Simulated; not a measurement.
# From LDA to G0W0: WS2 (2H monolayer)

Aim: the quasiparticle gap of WS2 (2H monolayer), starting from LDA.

Main program and level: unnamed code; LDA, then G0W0 on it, plane waves, PAW.

**Experimental background.**

- Gap 2.238 ± 0.003 eV: free-particle direct gap at K; magneto-absorption of Rydberg excitons; 4 K; monolayer (exfoliated monolayer encapsulated in hBN) (“Revealing exciton masses and dielectric properties of monolayer semiconductors with high magnetic fields”, 2019, pmc:6744484).

- Gap 2.14 eV: transport (quasiparticle) gap of monolayer from electron and hole threshold voltage difference; ionic liquid gated FET transport; 240 K; monolayer (exfoliated monolayer on SiO2/Si covered by DEME-TFSI ionic liquid) (“Mono- and Bilayer WS2 Light-Emitting Transistors”, 2014, arxiv:1403.7551).

- Gap 2.73 eV: single-particle (quasiparticle) direct gap at K; two-photon photoluminescence excitation; monolayer (mechanically exfoliated monolayer) (“Exciton Binding Energy of Monolayer WS2”, 2014, arxiv:1403.5108).

- Gap 2.051 eV: optical gap, A exciton from PL extrapolated to 0 K; photoluminescence, Varshni extrapolation; 0 K; monolayer (encapsulated by h-BN and graphene) (“Spectroscopic studies of atomic defects and bandgap renormalization in semiconducting monolayer transition metal dichalcogenides”, 2019, arxiv:1910.14206).

- Gap 2.026 eV: optical gap, exciton PL peak directly after passivation; photoluminescence; 300 K; monolayer (exfoliated monolayer treated with 2-furanmethanethiol then Li-TFSI) on SiO2/Si (“Synchronized Photoluminescence and Electrical Mobility Enhancement in 2D WS2 through Sequence-Specific Chemical Passivation”, 2024, pmc:11673568).

This is a selection; 30 further reports are not listed.

**1. The structure**

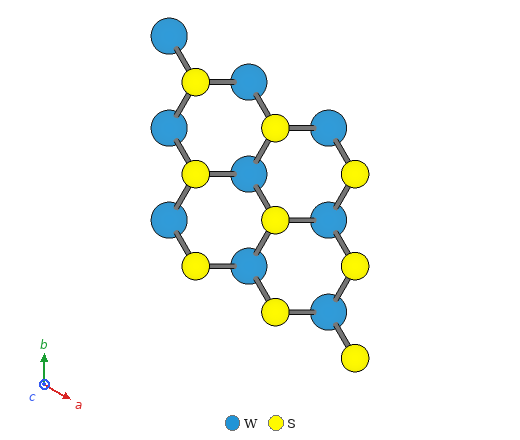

The cell as given, from above (tungsten blue, sulfur yellow). 3×3×1 cells are drawn.

The cell holds 3 atoms: 1 W and 2 S. Cell: a = 3.185 Å, b = 3.185 Å, c = 33.500 Å, α = 90.0°, β = 90.0°, γ = 120.0°. It derives from S2W1. Vacuum lies along c.

The start is a generated structure, not a measured one. Spin-orbit coupling is left out unless a step names it. The Coulomb interaction is cut off across the vacuum.

**2. Relaxation**

A relaxation at this level of theory: leftover forces would pass straight into the levels.

This step: DFT, LDA, plane waves, PAW; PAW set soft_1.

input.yaml

```yaml
crystal:
  lattice:
    - [3.185, 0.0, 0.0]
    - [-1.5925, 2.7582909111, 0.0]
    - [0.0, 0.0, 33.5]
  atoms:
    - { symbol: W, position: [0.3333333333, 0.6666666667, 0.5] }
    - { symbol: S, position: [0.6666666667, 0.3333333333, 0.5468656717] }
    - { symbol: S, position: [0.6666666667, 0.3333333333, 0.4531343283] }
  periodic: [true, true, false]
kpoints:
  mp_grid: { grid: [9, 9, 1] }
hamiltonian:
  xc: lda
  pseudopotentials: { kind: paw, paw: { folder: soft_1 }, xc_functional: pbe }
scf:
  occupations: { method: fermi_dirac, width: 0.02 }
relax:
  f_tol: 0.01
  max_steps: 100
  cell: {}
```

Launch:

```bash
> dft run input.yaml --threads 2 --pin off --max-ram 92160MiB --backend cuda --events-out ev --progress --plain --runs-dir out --devices 1 --max-vram 13GiB
```

Numbers of over 12 decimals in the logs are rounded to 6 here.

Log:

```text
GPUs: using 1 of 1 available (devices: 1).
Engine: dft, x86_64-unknown-linux-gnu
Pseudopotentials: kind: paw
Pseudopotential: W, paw, valence charge 14, recommended cutoff 420 eV (normal), soft_1/W.paw
Pseudopotential: S, paw, valence charge 6, recommended cutoff 420 eV (normal), soft_1/S.paw
Functional definition: SPW92
  exchange = slater_x
  correlation = pw_c
device memory: the entry about to start is reckoned to put 1.4 GiB on a device that reports 58.6 GiB free (of which the cap on the GPU budget leaves the run 13.0 GiB)
GPU FFT provider: cuFFT
GPU libraries: cuBLAS 13.8.2, cuFFT 12.4.0, cuSOLVER 12.3.4
Crystal: 3 atoms, lattice volume = 294.303 Å³
Basis set: ecut = 420 eV, 5787 PW (Γ)
Bands: 17, of which v1, the nominal top of the filled ones, is band 13 counted from 1 (12 counted from 0)
Symmetry: 12 space group operations
Space group: P-6m2 (ITA 187), of the structure as read, at distance tolerance 6.7e-5 Å
k-points: 12 of 81 (time reversal used)
Non-local potential: W, projectors of the file, l = 0: 3, l = 1: 2, l = 2: 2, l = 3: 1
Non-local potential: S, projectors of the file, l = 0: 2, l = 1: 2, l = 2: 1
PAW form: soft (Blöchl's): semilocal exchange-correlation on the pseudo side does not see the compensation charge
PAW frozen core: W, regenerated for the run's functional, and the local potential with it (the file was generated under x = pbe(κ = 0.804, μ = 0.219515), c = pbe(β = 0.066725))
PAW frozen core: S, regenerated for the run's functional, and the local potential with it (the file was generated under x = pbe(κ = 0.804, μ = 0.219515), c = pbe(β = 0.066725))
PAW one-centre angular grid: W, 590 points (default); XC on 64 Gauss nodes
PAW one-centre angular grid: S, 110 points (default); XC on 64 Gauss nodes
Initial density: superposition of atomic densities (neutral atoms: chi_scale 0, normalization atom)
Initial wavefunctions: pseudopotential atomic-orbital guess
GPU buffer pool allocated for 129600 grid points (all kernels)
GPU transforms: local potential and band sums: pruned to the plane-wave sphere, on 24×24×225
Functional: x = slater, c = lda
SCF iter   1: F=—  HF=-11872.812886 eV  |F-HF|=—  |Δ(HF+E_count)|=         —  Δρ=1.90e-2  dr2=1.26e0  ethr=3.10e-3  ⟨swp⟩=19.8  Hψ=2464  notcnv=0
preconditioner: auto → Resta (q_TF=auto, 1.821 Å⁻¹)  ε∞=2.1  [insulator: Δε(μ)=1.681 eV  Ē_g=8.912 eV  σ=0.020 eV  W_gap=1.00  n_scr=18 (ndim 8)  ℏωp=9.2 eV  f_vac=0.782  D(μ)=0.00/eV (n_scr^D=0)  ε∞_Penn≈2.1  vacuum switching on, ρ_ref=5.8e-3 e/Å³]
SCF iter   2: F=—  HF=-11872.412894 eV  |F-HF|=—  |Δ(HF+E_count)|=   4.00e-1  Δρ=7.53e-3  dr2=1.97e-1  ethr=3.10e-3  ⟨swp⟩=3.8  Hψ=573  notcnv=0
SCF iter   3: F=—  HF=-11872.396980 eV  |F-HF|=—  |Δ(HF+E_count)|=   1.59e-2  Δρ=5.12e-3  dr2=1.82e-1  ethr=7.57e-4  ⟨swp⟩=4.3  Hψ=506  notcnv=0
SCF iter   4: F=—  HF=-11872.365786 eV  |F-HF|=—  |Δ(HF+E_count)|=   3.12e-2  Δρ=1.79e-3  dr2=5.59e-3  ethr=6.99e-4  ⟨swp⟩=3.5  Hψ=432  notcnv=0
SCF iter   5: F=—  HF=-11872.365984 eV  |F-HF|=—  |Δ(HF+E_count)|=   1.98e-4  Δρ=4.85e-4  dr2=1.32e-3  ethr=2.15e-5  ⟨swp⟩=3.5  Hψ=544  notcnv=0
SCF iter   6: F=—  HF=-11872.365772 eV  |F-HF|=—  |Δ(HF+E_count)|=   2.12e-4  Δρ=1.19e-4  dr2=2.15e-5  ethr=5.08e-6  ⟨swp⟩=2.9  Hψ=364  notcnv=0
SCF iter   7: F=—  HF=-11872.365894 eV  |F-HF|=—  |Δ(HF+E_count)|=   1.22e-4  Δρ=3.42e-5  dr2=3.30e-6  ethr=8.28e-8  ⟨swp⟩=3.3  Hψ=485  notcnv=0
SCF iter   8: F=—  HF=-11872.365893 eV  |F-HF|=—  |Δ(HF+E_count)|=   8.25e-7  Δρ=1.04e-5  dr2=6.56e-7  ethr=1.27e-8  ⟨swp⟩=2.8  Hψ=385  notcnv=0
SCF iter   9: F=—  HF=-11872.365893 eV  |F-HF|=—  |Δ(HF+E_count)|=   9.63e-8  Δρ=4.17e-6  dr2=1.08e-7  ethr=2.52e-9  ⟨swp⟩=2.6  Hψ=342  notcnv=0
SCF iter  10: F=-11872.365893 eV  HF=-11872.365893 eV  |F-HF|=9.88e-10  |Δ(HF+E_count)|=   1.02e-8  Δρ=6.22e-7  dr2=1.27e-9  ethr=3.85e-10  ⟨swp⟩=7.2  Hψ=959  notcnv=0
SCF 1 converged in 10 iterations: F = -11872.365893 eV  dr2 = 1.27e-9
  greatest PAW one-centre occupation: 0.999 electrons in one spin orbital (limit 2), on the W atom at site 0 (counted from 0), in its partial waves of l = 0
relax step   1: F+E_penalty+E_count = -11872.36589297 eV  Δ(F+E_penalty+E_count) = +0.000e0 eV  max|allowed force component| = 6.124e-1 eV/Å  Δτ_max = 0.0000 Å  P = -4.627 N/m  Ω = 294.303 Å³  fix = [c, alpha, beta]  reactions: c -0.000 N/m  (10 SCF iters, dr2 threshold 1.00e-7 eV, accepted)
[...]
relax step   2: F+E_penalty+E_count = -11872.41866223 eV  Δ(F+E_penalty+E_count) = -5.277e-2 eV  max|allowed force component| = 1.415e-1 eV/Å  Δτ_max = 0.0115 Å  P = +1.086 N/m  Ω = 281.203 Å³  energy of the carried Pulay correction = +8.577e-4 eV  fix = [c, alpha, beta]  reactions: c +0.000 N/m  (7 SCF iters, dr2 threshold 3.00e-7 eV, accepted)
[...]
relax step   3: F+E_penalty+E_count = -11872.42102123 eV  Δ(F+E_penalty+E_count) = -2.359e-3 eV  max|allowed force component| = 1.090e-2 eV/Å  Δτ_max = 0.0022 Å  P = -0.086 N/m  Ω = 283.616 Å³  energy of the carried Pulay correction = +6.968e-4 eV  fix = [c, alpha, beta]  reactions: c -0.000 N/m  (6 SCF iters, dr2 threshold 3.00e-7 eV, accepted)
[...]
relax step   4: F+E_penalty+E_count = -11872.42104811 eV  Δ(F+E_penalty+E_count) = -2.688e-5 eV  max|allowed force component| = 3.412e-3 eV/Å  Δτ_max = 0.0003 Å  P = +0.005 N/m  Ω = 283.443 Å³  energy of the carried Pulay correction = +7.083e-4 eV  fix = [c, alpha, beta]  reactions: c +0.000 N/m  (5 SCF iters, dr2 threshold 1.06e-8 eV, accepted)
[...]
relax step   5: F+E_penalty+E_count = -11872.42038920 eV  Δ(F+E_penalty+E_count) = +6.589e-4 eV  max|allowed force component| = 3.599e-3 eV/Å  Δτ_max = 0.0000 Å  P = +0.000 N/m  Ω = 283.443 Å³  fix = [c, alpha, beta]  reactions: c +0.000 N/m  stress off target by 4.50e-5 N/m on what of the cell is left free  SCF on the basis re-selected at this cell (its energy is not comparable with the rows above)  (7 SCF iters)
basis re-selected at this cell: Δ(F+E_penalty+E_count) = +6.589e-4 eV, ΔP = -0.005 N/m vs the last step (what re-selecting the basis moved, of the pressure what is left beyond the Pulay correction that the steps carried, after the strain that the cell walked since its last selection, with what the two solves' SCF thresholds leave and, on support functions, any second-order correction that the steps lacked; it is no m [...]
SCF converged after 7 iterations
Free energy (F): -11872.420389 eV
Harris-Foulkes:  -11872.420389 eV  (|F-HF|=4.37e-11)
Internal energy: -11872.420389 eV  (E = F + TS)
E sigma→0 (E₀):  -11872.420389 eV
Fermi energy:    -4.951717 eV
--- Per-component energies (eV) ---
  E_band       = -628.349325
  E_kinetic    = 638.061011
  E_local      = -51765.048266  (includes V_loc(G=0)·N_el)
  E_nonlocal   = 51.940510
  E_hartree    = 25516.930044
  E_xc         = -443.634164
  E_vxc        = -399.176092  (∫ρ·V_xc dr)
  E_paw        = -9478.432386  (= ΣΔE_a)
  E_vpaw       = -187.986385  (= ΣTr[D̂ρ^β])
  E_aug_tail   = 0.000151  (compensation charges beyond the density's cutoff)
  E_ewald      = 23607.173067
  E_core_change = 0.589645  (= ΣΔE_core)
  E_smearing   = -0.000000  (= −TS)
  E_closure    = 0.000000  (closes the sum)
  Σ components = -11872.420389   (vs F -11872.420389, Δ=0.00e0)
--- Forces (eV/Å), atoms counted from 1 ---
  atom   1  W      0.00000000     0.00000000     0.00000000
  atom   2  S      0.00000000     0.00000000     0.00359933
  atom   3  S      0.00000000     0.00000000    -0.00359933
  max |Σ_I F_I| component: 9.37e-17 eV/Å
--- 2D stress c σ (N/m, compression-positive) ---
        0.000045      -0.000000      -0.000000
        0.000000       0.000045       0.000000
       -0.000000       0.000000       0.000000
  P = ½ c Tr σ = 0.0000 N/m
--- Band table (eV; the first three rows and the last of 12) ---
  k-point 0: bands = [... 9 lower, -8.1459, -7.5043, -7.5043, -6.0993, -2.8920, -2.8920, -2.6974, -2.6974]
  k-point 1: bands = [... 9 lower, -8.5999, -7.8300, -7.2641, -6.1881, -3.2208, -3.0494, -2.8896, -2.5074]
  k-point 2: bands = [... 9 lower, -8.4790, -8.0435, -7.4653, -6.6931, -3.6480, -3.2029, -2.8096, -1.7778]
  k-point 11: bands = [... 9 lower, -9.8086, -9.2478, -8.3241, -5.9449, -3.9583, -2.6471, -1.7030, -0.0555]
--- Relaxed structure (4 steps of the walk, 4 accepted, 1 SCFs on fresh bases) ---
  F+E_penalty+E_count = -11872.42038920 eV   max|allowed force component| = 3.599e-3 eV/Å   (the final SCF, on the basis selected at the relaxed cell)
  cell:  # Å, volume = 283.4427 Å³
    - [3.125683, -3.2927446486711502e-18, 0]
    - [-1.562842, 2.706921, 0]
    - [0, 0, 33.5]
  atoms:
    - { symbol: W, position: [0.333333, 0.666667, 0.500000] }
    - { symbol: S, position: [0.666667, 0.333333, 0.546579] }
    - { symbol: S, position: [0.666667, 0.333333, 0.453421] }
```

Run time: 9.1 s. Hardware: 1 × NVIDIA H100 80GB HBM3 (shared by 6 runs) with 2 threads of AMD EPYC 7R13 (Zen 3), shared host; peak memory 0.94 GiB.

The steps of the relaxation:

```tsv
step	energy less that of the first step (eV)	largest force component (eV/Å)	volume (Å³)
1	0.0000	0.6124	294.30
2	-0.0528	0.1415	281.20
3	-0.0551	0.0109	283.62
4	-0.0552	0.0034	283.44
5*	-0.0545	0.0036	283.44
```

Relaxation steps marked * repeat the geometry before them on a plane-wave basis chosen anew for their cell, so energy and pressure can jump there.

The run keeps the 12 symmetry operations that it works with, so distortions that break them were not tested.

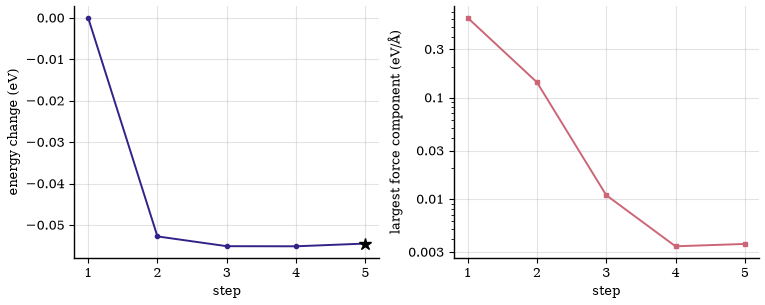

Energy and largest force along the relaxation. Stars mark steps on a basis chosen anew.

```tsv
cell as run	before	after	change
a (Å)	3.185	3.126	-1.9 %
b (Å)	3.185	3.126	-1.9 %
```

Final coordinates:

```cif
data_structure
_symmetry_space_group_name_H-M 'P 1'
_symmetry_Int_Tables_number 1
_cell_length_a 3.1257
_cell_length_b 3.1257
_cell_length_c 33.5000
_cell_angle_alpha 90.000
_cell_angle_beta 90.000
_cell_angle_gamma 120.000
_cell_volume 283.44
loop_
_atom_site_label
_atom_site_type_symbol
_atom_site_fract_x
_atom_site_fract_y
_atom_site_fract_z
_atom_site_occupancy
W1 W 0.33333 0.66667 0.50000 1
S2 S 0.66667 0.33333 0.54658 1
S3 S 0.66667 0.33333 0.45342 1
```

**3. Bands along the symmetry lines**

Levels along a band path, at the cheap level, show where the edges lie and whether the meshes to come will hold them.

The cell differs from the one that the last finished run ended in (c 33.500 → 29.400 Å).

input.yaml

```yaml
crystal:
  lattice:
    - [3.1256831857, 0.0, 0.0]
    - [-1.5628415929, 2.706921043, 0.0]
    - [0.0, 0.0, 29.4]
  atoms:
    - { symbol: W, position: [0.3333333333, 0.6666666667, 0.5] }
    - { symbol: S, position: [0.6666666667, 0.3333333333, 0.5530747806] }
    - { symbol: S, position: [0.6666666667, 0.3333333333, 0.4469252194] }
  periodic: [true, true, false]
kpoints:
  mp_grid: { grid: [9, 9, 1] }
  band_path:
    path:
      - [0, 0, 0]
      - [0.5, 0, 0]
      - [0.3333333333333, 0.3333333333333, 0]
      - [0, 0, 0]
    npoints: 10
hamiltonian:
  xc: lda
  pseudopotentials: { kind: paw, paw: { folder: soft_1 }, xc_functional: pbe }
scf:
  occupations: { method: fermi_dirac, width: 0.02 }
  n_extra_bands: 5
output:
  eigenvalues: true
  forces: true
  stress: true
  write_density: true
  write_potential: true
  elf: true
  volumetric_format: npy
```

Log:

```text
[...]
GPUs: using 1 of 1 available (devices: 1).
[...]
GPU FFT provider: cuFFT
GPU libraries: cuBLAS 13.8.2, cuFFT 12.4.0, cuSOLVER 12.3.4
Crystal: 3 atoms, lattice volume = 248.753 Å³
Basis set: ecut = 420 eV, 4815 PW (Γ)
Bands: 18, of which v1, the nominal top of the filled ones, is band 13 counted from 1 (12 counted from 0)
Symmetry: 12 space group operations
[...]
k-points: 12 of 81 (time reversal used)
[...]
GPU buffer pool allocated for 115200 grid points (all kernels)
[...]
SCF iter   1: F=—  HF=-11872.892751 eV  |F-HF|=—  |Δ(HF+E_count)|=         —  Δρ=2.04e-2  dr2=1.31e0  ethr=3.10e-3  ⟨swp⟩=19.8  Hψ=2639  notcnv=0
[...]
SCF iter   9: F=-11872.420381 eV  HF=-11872.420381 eV  |F-HF|=4.20e-9  |Δ(HF+E_count)|=   8.40e-8  Δρ=2.04e-6  dr2=7.42e-9  ethr=3.85e-10  ⟨swp⟩=29.7  Hψ=2774  notcnv=0
SCF 1 converged in 9 iterations: F = -11872.420381 eV  dr2 = 7.42e-9
[...]
NSCF: frozen V_eff on 31 k-points, pencils in batches of 32, up to order 80
WARN: The output density's exchange-correlation potential varies sharply where the density is thin. Do not read a vacuum level from v_tot or v_xc, or from such a field of the output density. On a cell that repeats whose density bears no net charge and no dipole along the vacuum's axis use v_es (v_loc + v_h of the components); under efield.dipole_correction with no amplitude use v_es + v_field, which holds any externa [...]
SCF converged after 9 iterations
Free energy (F): -11872.420381 eV
[...]
Internal energy: -11872.420381 eV  (E = F + TS)
E sigma→0 (E₀):  -11872.420381 eV
Fermi energy:    -4.951645 eV
[...]
--- Forces (eV/Å), atoms counted from 1 ---
  atom   1  W      0.00000000     0.00000000     0.00000000
  atom   2  S      0.00000000    -0.00000000     0.00411744
  atom   3  S      0.00000000    -0.00000000    -0.00411744
  max |Σ_I F_I| component: 9.71e-17 eV/Å
--- 2D stress c σ (N/m, compression-positive) ---
        0.000040       0.000000       0.000000
        0.000000       0.000040       0.000000
        0.000000       0.000000       0.000000
  P = ½ c Tr σ = 0.0000 N/m
--- Band table (eV; the first three rows and the last of 12) ---
  k-point 0: bands = [... 9 lower, -8.1458, -7.5042, -7.5042, -6.0993, -2.8920, -2.8920, -2.6973, -2.6973, ... 1 higher]
  k-point 1: bands = [... 9 lower, -8.5999, -7.8299, -7.2640, -6.1880, -3.2207, -3.0494, -2.8895, -2.5073, ... 1 higher]
  k-point 2: bands = [... 9 lower, -8.4790, -8.0434, -7.4652, -6.6931, -3.6480, -3.2028, -2.8096, -1.7777, ... 1 higher]
  k-point 11: bands = [... 9 lower, -9.8085, -9.2477, -8.3240, -5.9448, -3.9582, -2.6470, -1.7030, -0.0554, ... 1 higher]
```

The job ended after 8.8 s (1 × NVIDIA H100 80GB HBM3 (shared by 6 runs) with 2 threads; peak memory 0.93 GiB; 4.5 s of CPU time).

Numbers from this step:

- filled bands: 13
- gap: 1.987 eV
- valence top at: K
- conduction bottom at: K
- least direct gap: 1.987 eV
- cell height: 29.40 Å
- thickness between outer atoms: 3.121 Å
- ionisation potential (top face): 5.945 eV
- electron affinity (top face): 3.958 eV

The gap is direct, at (0.333, 0.333, 0.000).

Electronic bands along the path, in eV, zero at the top of the highest nominally filled band:

```tsv
point	band 10	band 11	band 12	band 13	band 14	band 15	band 16	band 17
Γ	-2.20	-1.56	-1.56	-0.15	3.05	3.05	3.25	3.25
M	-3.46	-2.15	-1.12	-0.92	3.07	3.48	4.09	4.95
K	-3.86	-3.30	-2.38	0.00	1.99	3.30	4.24	5.89
Γ	-2.20	-1.56	-1.56	-0.15	3.05	3.05	3.25	3.25
```

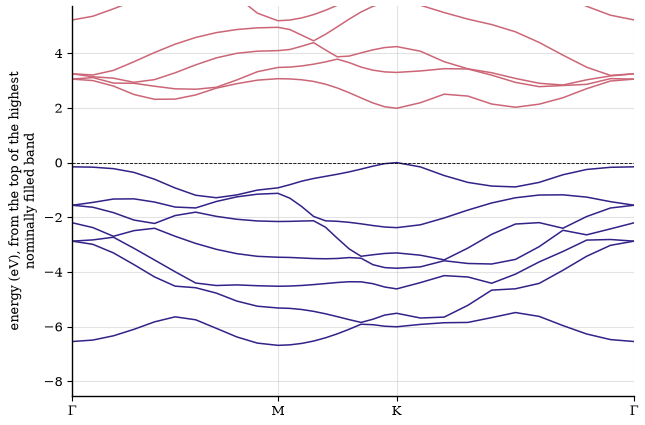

Electronic bands along the path; lines of filled and empty bands in two colours.

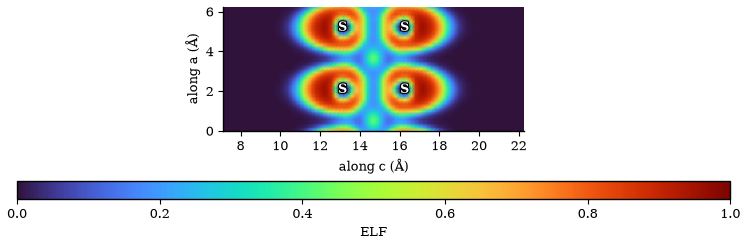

ELF in the ca plane at fractional y = 0.333, with atoms of S within 0.2 Å of it. It is the smooth field of the valence electrons, not physical close to the nuclei. The far vacuum is left out of the map.

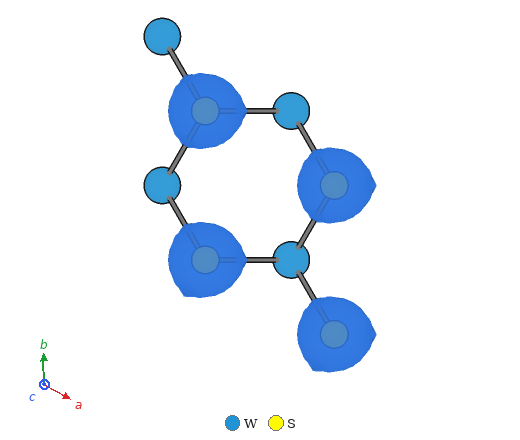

Surface of ELF = 0.85. 2×2×1 cells are drawn.

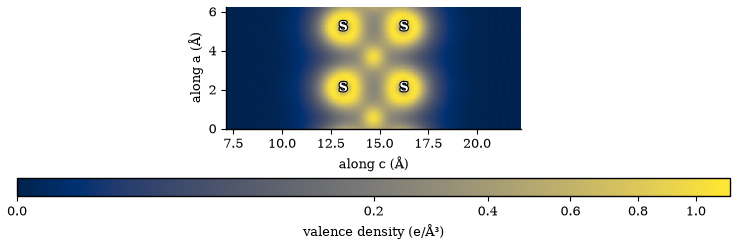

Valence density in the ca plane at fractional y = 0.333, with atoms of S within 0.2 Å of it. It is the smooth field of the valence electrons, not physical close to the nuclei. The colour scale is stretched toward low values. The far vacuum is left out of the map.

[end of part 1 of 2]

[Paths, hosts, dates, memory and timing lines, banners, echoed tables and standing remarks are left out of the program output.]

[Logs are printed without paths, hosts, clocks, repeated set-up lines and the standing remarks that a program may print on its own settings, such as how far it seeks lower states.]

[Runs of the session that timed out or met a known fault of the program may be left out.]

[Cells called generated may have been cut or substituted from an entry of the Crystallography Open Database or the Materials Project.]

[Hosts, paths, dates, database ids (printed as entryN), source tags and the programs' standing remarks are cut or masked in the printed files.]
